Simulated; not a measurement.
## C₂H₅AlSi: single-point calculation

System: C₂H₅AlSi.
Method: RKS PBE-D4/def2-TZVPP.

The geometry comes from this level: PBE0-D4/def2-TZVP.

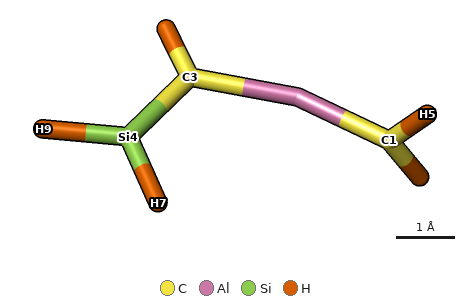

The input geometry (stick view, seen at a tilt; atoms are numbered from 1 in the order of the input). Sticks mark near contacts.

Input file:
```yaml
crystal:
  periodic: [false, false, false]
  atoms:
    - {symbol: C, position_ang: [0.331518, 1.449616, -1.658629]}
    - {symbol: Al, position_ang: [0.656074, 0.053305, -0.579961]}
    - {symbol: C, position_ang: [0.526597, -1.187374, 0.846522]}
    - {symbol: Si, position_ang: [-0.703032, -0.970327, 2.007680]}
    - {symbol: H, position_ang: [-0.166712, 1.311749, -2.615269]}
    - {symbol: H, position_ang: [0.950784, 2.342527, -1.618056]}
    - {symbol: H, position_ang: [-1.653643, 0.157226, 1.914623]}
    - {symbol: H, position_ang: [1.208660, -2.027409, 0.945240]}
    - {symbol: H, position_ang: [-0.936222, -1.850600, 3.179114]}
basis:
  gaussian: {orbitals: def2-TZVPP}
hamiltonian: {xc: pbe, dispersion: d4}
```

Run on 2 threads of Arm Neoverse V2, 95 GiB of memory available, shared host.

Launched with:
```bash
dft run in.yaml --threads 2 --pin off --events-out ev --progress --plain --max-ram 4352MiB
```

Log:
```
Functional definition: PBE
  name "PBE"
  cite "Perdew, Burke & Ernzerhof, Phys. Rev. Lett. 77, 3865 (1996) doi:10.1103/PhysRevLett.77.3865"
  parent pbe
  parameter kappa = 0.804
  parameter beta = 0.06672455060314922
  exchange = pbe_x(kappa = kappa, mu = beta*pi^2/3)
  correlation = pbe_c(beta = beta)
1212 factors; their error is unknown
mean field evaluation 1: about -16587.4913 eV, gradient 1.1e2 eV
mean field evaluation 2: about -16428.7975 eV, gradient 1.8e2 eV
mean field evaluation 4: about -16614.9233 eV, gradient 2.6e1 eV
mean field evaluation 8: about -16617.1294 eV, gradient 3.9e-1 eV
mean field evaluation 16: about -16617.1039 eV, gradient 1.3e-3 eV
mean field -16617.10393542 eV, -610.6673061492 hartree, gradient 5.3e-5 eV, S^2 0.000000; 1 other end points of the search recorded, 0 dependent functions left out
reference -16617.10398238 eV, -610.6673078749 hartree; 22, 22 occupied and 194, 194 virtual orbitals, 1212 factors
Total energy: -16617.31388692 eV, -610.6750217246 hartree
```

Key numbers:

```tsv
quantity	value
outcome	converged
total energy	−16617.3139 eV
mean-field energy	−16617.1040 eV
dispersion energy	−0.2099 eV
SCF solution under orbital rotations	stable
wall time	3.5 s (CPU time 6.3 s)
peak memory	0.24 GiB
```
